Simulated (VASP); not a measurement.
# LaB6: phonons from a supercell, part 4 of 4

How does the lattice of LaB6 vibrate? The start is a cell from a database of measured crystal structures.

VASP 6.6.1; LDA; plane waves and PAW (La, B).

So far. Step 2 (Relax the host): The run ended after 5 ionic steps, 0.097 eV below its first step, once forces and stress met EDIFFG = -0.02. Step 3 (Tight relaxation): The run ended after 5 ionic steps, 0.000 eV below its first step, once forces and stress met EDIFFG = -0.002.

## (4) Force constants in the supercell (continued)

From OUTCAR (step 4):

```text
  LATTYP: Found a body centered cubic cell.
 ALAT       =     8.1979504702

The static configuration has the point symmetry O_h .

 Found     10 irreducible k-points:

   k-points           NKPTS =     10   k-points in BZ     NKDIM =     10   number of bands    NBANDS=     80

   dimension x,y,z NGX =    48 NGY =   48 NGZ =   48
   dimension x,y,z NGXF=    96 NGYF=   96 NGZF=   96

   ENCUT  =  390.0 eV  28.66 Ry    5.35 a.u.  11.43 11.43 11.43*2*pi/ulx,y,z

   NELECT =     116.0000    total number of electrons

 E-fermi :   8.8433

 k-point     1 :       0.0000    0.0000    0.0000
  band No.  band energies     occupation
    ...
     52       5.9996      2.00000
     53       6.0310      2.00000
     54       7.0035      2.00000
     55       7.0035      2.00000
     56       7.0090      2.00000
     57       9.0903     -0.07089
     58       9.0974     -0.07031
     59       9.0974     -0.07031
     60       9.9383     -0.00000
     61       9.9383     -0.00000
    ...

 k-point     2 :       0.2000    0.0000    0.0000
  band No.  band energies     occupation
    ...
     52       6.0529      2.00000
     53       6.0666      2.00000
     54       6.3881      2.00000
     55       6.4584      2.00000
     56       7.0531      2.00000
     57       8.9257      0.36417
     58       9.0048      0.01613
     59       9.5583     -0.00001
     60       9.5724     -0.00000
     61       9.6439     -0.00000
    ...

  energy-cutoff  :      390.00
  volume of cell :      275.48
      direct lattice vectors                 reciprocal lattice vectors
    -4.098975235  4.098975235  4.098975235     0.000000000  0.121981708  0.121981708
     4.098975235 -4.098975235  4.098975235     0.121981708  0.000000000  0.121981708
     4.098975235  4.098975235 -4.098975235     0.121981708  0.121981708  0.000000000

 POSITION                                       TOTAL-FORCE (eV/Angst)
 -----------------------------------------------------------------------------------
      0.00000      0.00000      0.00000        -0.001335     -0.001335     -0.001398
      0.00000      0.00000      4.09898         0.001335      0.001335     -0.001398
      0.00000      4.09898      0.00000        -0.001335      0.001335     -0.001398
      4.09898      0.00000      0.00000         0.001335     -0.001335     -0.001398
      2.04949      2.04949      3.26486        -0.000000     -0.000000      0.584756
      2.04949      2.04949     -0.81911         0.000000      0.000000     -0.012195
      2.04949     -2.04949      3.27986         0.000000      0.000000      0.001256
     -2.04949      2.04949      3.27986         0.000000      0.000000      0.001256
      2.04949      2.04949      0.81911         0.000000      0.000000     -0.049125
      2.04949      2.04949      4.91809         0.000000      0.000000     -0.212500
     -2.04949      2.04949      4.91809         0.000000      0.000000     -0.003062
      2.04949     -2.04949      4.91809         0.000000      0.000000     -0.003062
      2.04949      3.27986      2.04949        -0.000000      0.040459     -0.072848
      2.04949      3.27986     -2.04949         0.000000     -0.002062     -0.007820
      2.04949     -0.81911      2.04949         0.000000     -0.001983      0.004035
     -2.04949      3.27986      2.04949         0.000000     -0.000900      0.001200
      3.27986      2.04949      2.04949         0.040459     -0.000000     -0.072848
      3.27986      2.04949     -2.04949        -0.002062      0.000000     -0.007820
      3.27986     -2.04949      2.04949        -0.000900      0.000000      0.001200
     -0.81911      2.04949      2.04949        -0.001983      0.000000      0.004035
      2.04949      0.81911      2.04949        -0.000000     -0.040459     -0.072848
     -2.04949      4.91809      2.04949         0.000000      0.002062     -0.007820
      2.04949      4.91809      2.04949         0.000000      0.001983      0.004035
      2.04949      4.91809     -2.04949         0.000000      0.000900      0.001200
      0.81911      2.04949      2.04949        -0.040459     -0.000000     -0.072848
      4.91809     -2.04949      2.04949         0.002062      0.000000     -0.007820
      4.91809      2.04949     -2.04949         0.000900      0.000000      0.001200
      4.91809      2.04949      2.04949         0.001983      0.000000      0.004035
 -----------------------------------------------------------------------------------
    total drift:                               -0.000000     -0.000000      0.001282

  FREE ENERGIE OF THE ION-ELECTRON SYSTEM (eV)
  ---------------------------------------------------
  free  energy   TOTEN  =      -217.4642571207 eV

  energy  without entropy=     -217.4560444895  energy(sigma->0) =     -217.46151958

 Eigenvectors and eigenvalues of the dynamical matrix
 ----------------------------------------------------

   1 f  =   39.107518 THz   245.719781 2PiTHz 1304.486380 cm-1   161.735625 meV
             X         Y         Z           dx          dy          dz
      0.000000  0.000000  0.000000     0.000000    0.000000    0.000000
      0.000000  0.000000  4.098975     0.000000    0.000000   -0.000000
      0.000000  4.098975  0.000000    -0.000000   -0.000000   -0.000000
      4.098975  0.000000  0.000000    -0.000000   -0.000000    0.000000
[...]
2.049488 -2.049488  3.279861     0.000000   -0.000000   -0.182097
     -2.049488  2.049488  3.279861    -0.000000   -0.000000    0.018223
      2.049488  2.049488  0.819114     0.000000    0.000000   -0.065104
      2.049488  2.049488  4.918089    -0.000000    0.000000   -0.098770
     -2.049488  2.049488  4.918089     0.000000   -0.000000    0.182097
      2.049488 -2.049488  4.918089    -0.000000   -0.000000   -0.018223
      2.049488  3.279861  2.049488     0.000000   -0.207216   -0.000000
      2.049488  3.279861 -2.049488    -0.000000    0.243140    0.000000
      2.049488 -0.819114  2.049488    -0.000000   -0.326468    0.000000
     -2.049488  3.279861  2.049488    -0.000000    0.290544   -0.000000
      3.279861  2.049488  2.049488     0.149521    0.000000   -0.000000
      3.279861  2.049488 -2.049488    -0.113597    0.000000    0.000000
      3.279861 -2.049488  2.049488    -0.266514   -0.000000    0.000000
     -0.819114  2.049488  2.049488     0.230590   -0.000000   -0.000000
      2.049488  0.819114  2.049488     0.000000    0.207216   -0.000000
     -2.049488  4.918089  2.049488    -0.000000   -0.243140    0.000000
      2.049488  4.918089  2.049488     0.000000    0.326468   -0.000000
      2.049488  4.918089 -2.049488    -0.000000   -0.290544   -0.000000
      0.819114  2.049488  2.049488    -0.149521    0.000000   -0.000000
      4.918089 -2.049488  2.049488     0.113597    0.000000   -0.000000
      4.918089  2.049488 -2.049488     0.266514   -0.000000    0.000000
      4.918089  2.049488  2.049488    -0.230590   -0.000000   -0.000000

   3 f  =   36.254102 THz   227.791239 2PiTHz 1209.306661 cm-1   149.934849 meV
             X         Y         Z           dx          dy          dz
      0.000000  0.000000  0.000000     0.000000   -0.000000    0.000000
      0.000000  0.000000  4.098975     0.000000    0.000000    0.000000
      0.000000  4.098975  0.000000     0.000000    0.000000    0.000000
      4.098975  0.000000  0.000000     0.000000    0.000000   -0.000000
      2.049488  2.049488  3.279861     0.000000   -0.000000    0.032270
      2.049488  2.049488 -0.819114    -0.000000   -0.000000   -0.167997
      2.049488 -2.049488  3.279861     0.000000    0.000000    0.045699
     -2.049488  2.049488  3.279861    -0.000000    0.000000    0.090028
      2.049488  2.049488  0.819114     0.000000   -0.000000   -0.032270
      2.049488  2.049488  4.918089    -0.000000   -0.000000    0.167997
     -2.049488  2.049488  4.918089    -0.000000    0.000000   -0.045699
      2.049488 -2.049488  4.918089    -0.000000    0.000000   -0.090028
      2.049488  3.279861  2.049488     0.000000    0.224107   -0.000000
      2.049488  3.279861 -2.049488     0.000000   -0.253861   -0.000000
      2.049488 -0.819114  2.049488    -0.000000    0.131563    0.000000
     -2.049488  3.279861  2.049488    -0.000000   -0.101809   -0.000000
      3.279861  2.049488  2.049488     0.303050   -0.000000   -0.000000
      3.279861  2.049488 -2.049488    -0.332803   -0.000000    0.000000
      3.279861 -2.049488  2.049488    -0.225080    0.000000    0.000000
     -0.819114  2.049488  2.049488     0.254834    0.000000   -0.000000
      2.049488  0.819114  2.049488     0.000000   -0.224107   -0.000000
     -2.049488  4.918089  2.049488    -0.000000    0.253861    0.000000
      2.049488  4.918089  2.049488    -0.000000   -0.131563   -0.000000
      2.049488  4.918089 -2.049488    -0.000000    0.101809    0.000000
      0.819114  2.049488  2.049488    -0.303050   -0.000000    0.000000
      4.918089 -2.049488  2.049488     0.332803   -0.000000    0.000000
      4.918089  2.049488 -2.049488     0.225080    0.000000    0.000000
      4.918089  2.049488  2.049488    -0.254834    0.000000   -0.000000

   4 f  =   36.254102 THz   227.791239 2PiTHz 1209.306661 cm-1   149.934849 meV
             X         Y         Z           dx          dy          dz
      0.000000  0.000000  0.000000     0.000000   -0.000000    0.000000
      0.000000  0.000000  4.098975    -0.000000   -0.000000   -0.000000
      0.000000  4.098975  0.000000     0.000000   -0.000000   -0.000000
      4.098975  0.000000  0.000000    -0.000000   -0.000000    0.000000
      2.049488  2.049488  3.279861     0.000000   -0.000000    0.346006
      2.049488  2.049488 -0.819114    -0.000000   -0.000000    0.294994
      2.049488 -2.049488  3.279861    -0.000000    0.000000   -0.299587
     -2.049488  2.049488  3.279861    -0.000000    0.000000   -0.341413
      2.049488  2.049488  0.819114    -0.000000   -0.000000   -0.346006
      2.049488  2.049488  4.918089    -0.000000    0.000000   -0.294994
     -2.049488  2.049488  4.918089     0.000000    0.000000    0.299587
      2.049488 -2.049488  4.918089    -0.000000   -0.000000    0.341413
      2.049488  3.279861  2.049488     0.000000    0.178430   -0.000000
      2.049488  3.279861 -2.049488     0.000000   -0.037911   -0.000000
      2.049488 -0.819114  2.049488     0.000000    0.033318   -0.000000
     -2.049488  3.279861  2.049488    -0.000000   -0.173837    0.000000
      3.279861  2.049488  2.049488     0.103945   -0.000000    0.000000
      3.279861  2.049488 -2.049488     0.036574   -0.000000    0.000000
      3.279861 -2.049488  2.049488    -0.057526    0.000000   -0.000000
     -0.819114  2.049488  2.049488    -0.082993    0.000000   -0.000000
      2.049488  0.819114  2.049488     0.000000   -0.178430    0.000000
    [... 2484 further lines ...]
      4.918089 -2.049488  2.049488     0.045209    0.110368   -0.000126
      4.918089  2.049488 -2.049488     0.045209    0.110368   -0.000126
      4.918089  2.049488  2.049488     0.045209    0.110368   -0.000126

 ELASTIC MODULI CONTR FROM IONIC RELAXATION (kBar)
 Direction    XX          YY          ZZ          XY          YZ          ZX
 --------------------------------------------------------------------------------
 XX           0.0000      0.0000      0.0000      0.0000      0.0000      0.0000
 YY           0.0000      0.0000      0.0000      0.0000      0.0000      0.0000
 ZZ           0.0000      0.0000      0.0000      0.0000      0.0000      0.0000
 XY           0.0000      0.0000      0.0000      0.0000      0.0000      0.0000
 YZ           0.0000      0.0000      0.0000      0.0000      0.0000      0.0000
 ZX           0.0000      0.0000      0.0000      0.0000      0.0000      0.0000
 --------------------------------------------------------------------------------

[... 1 part as in an earlier step ...]

[... 7 further parts left out ...]
```

The last energy, forces, stress and levels in OUTCAR belong to the last displaced cell, not to the cell of POSCAR.

This step gave:

- electrons: 116
- lowest frequency: -2.70e-6 cm⁻¹
- highest frequency: 1304 cm⁻¹
- dynamically stable: yes
- zero point energy: 114.1 meV/atom
- heat capacity 300: 13.42 J/K/mol of atoms
- entropy 300: 11.36 J/K/mol of atoms

No long-range dipole term. The phonon branches at the labelled points (cm⁻¹):

```csv
point,branch 1,branch 2,branch 3,branch 4,branch 18,branch 19,branch 20,branch 21
Γ,0,0,0,197,873,1149,1149,1304
X,106,106,124,245,914,1140,1180,1262
M,106,120,120,276,950,1178,1178,1209
Γ,0,0,0,197,873,1149,1149,1304
R,119,119,119,288,1002,1176,1176,1176
X,106,106,124,245,914,1140,1180,1262
jump to M,106,120,120,276,950,1178,1178,1209
R,119,119,119,288,1002,1176,1176,1176
```

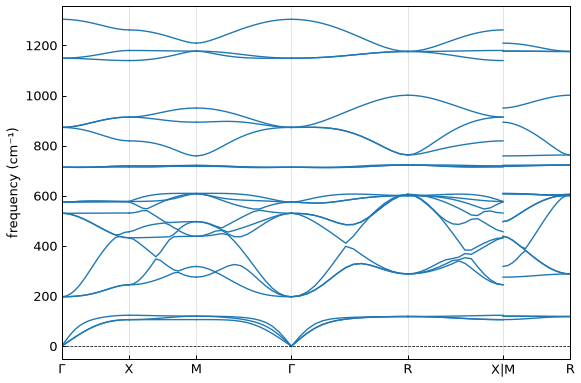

Phonon branches along the path.

The phonon density of states has structure finer than the step of the table below, so its rows give means over 50 cm⁻¹, whole bins alone (the curve runs from -4.05 to 1330 cm⁻¹). Peaks (cm⁻¹: height): 117.4: 0.154, 607.0: 0.0995, 716.5: 0.305, 1175.4: 0.0828.

The phonon density of states by frequency; means over each step:

```csv
frequency (cm⁻¹),phonon density of states (states/cm⁻¹/cell)
50,0.00160
100,0.0577
150,6.7e-4
200,0.00274
250,0.00959
300,0.0205
350,0.0154
400,0.0159
450,0.0163
500,0.0263
550,0.0224
600,0.0509
650,0
700,0.0586
750,0.00322
800,0.0122
850,0.0117
900,0.0210
950,0.0117
1000,0.00165
1050,0
1100,0
1150,0.0319
1200,0.0131
1250,0.0121
1300,0.00280
```

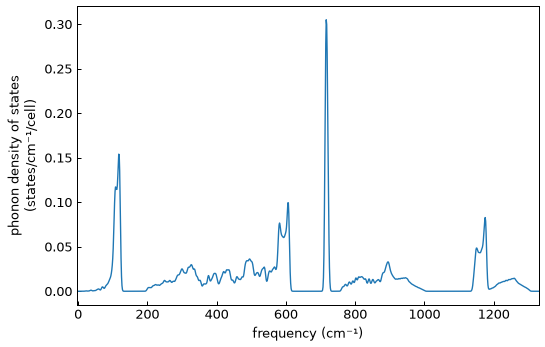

Phonon density of states, plotted against frequency.

The heat capacity at constant volume by temperature:

```csv
temperature (K),heat capacity at constant volume (J/K/mol of atoms)
0,0
100,3.98
200,8.94
300,13.4
400,16.6
500,18.8
600,20.3
700,21.3
800,22.1
900,22.6
1000,23.0
```

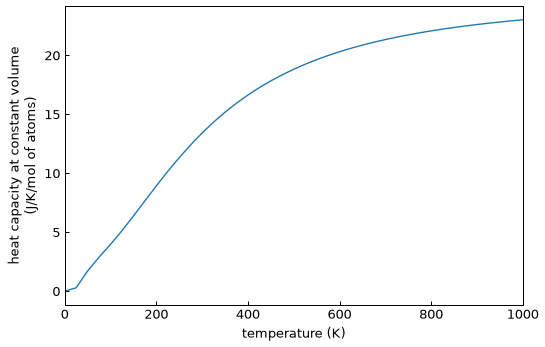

Heat capacity at constant volume, plotted against temperature.

Vibrational entropy against temperature:

```csv
temperature (K),vibrational entropy (J/K/mol of atoms)
0,0
50,0.701
125,3.62
175,5.74
225,7.97
300,11.4
350,13.6
400,15.7
475,18.7
525,20.6
600,23.2
650,24.9
700,26.4
775,28.6
825,30.0
875,31.3
950,33.2
1000,34.4
```

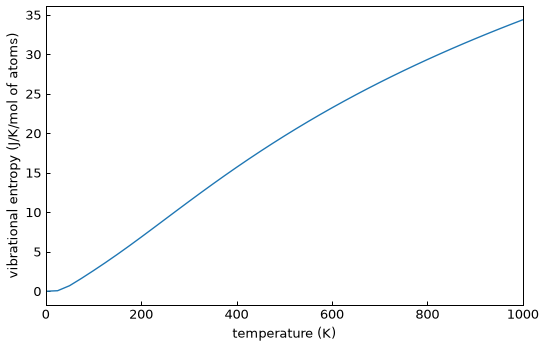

Vibrational entropy against temperature.

## (5) What came out

| Item | Value |
| --- | --- |
| highest frequency | 1304 cm⁻¹ |
| lowest frequency | -2.7e-6 cm⁻¹ |
| zero point energy | 114 meV/atom |
| heat capacity 300 | 13.4 J/K/mol of atoms |
| entropy 300 | 11.4 J/K/mol of atoms |

In words: The spectrum reaches 1304 cm⁻¹, and its lowest point lies at 0 cm⁻¹. No mode is imaginary, so the structure is a local minimum as far as this supercell can tell. Frequencies between the wave vectors that fit the supercell are interpolated.

Measured cost of the runs behind these results (VASP, LDA, LaB6), all on 4 MPI ranks of AMD EPYC 7R43 (Zen 3), shared host:

| run | atoms | k-mesh | cutoff | wall time |
| --- | --- | --- | --- | --- |
| cell relaxation | 7 | 5×5×5 | 420 eV | 21 s |
| cell relaxation | 7 | 8×8×8 | 390 eV | 88 s |
| finite displacements | 28 | 5×5×5 | 390 eV | 39 min |

[Lines on the potential files, build, host, timing and source positions are cut from VASP's logs without a mark.]

[Logs are printed without paths, hosts, clocks, repeated set-up lines and the standing remarks that a program may print on its own settings, such as how far it seeks lower states.]

[Hosts, paths, dates, database ids (printed as entryN), source tags and the programs' standing remarks are cut or masked in the printed files.]

[Runs that stopped without an error message from VASP are left out.]
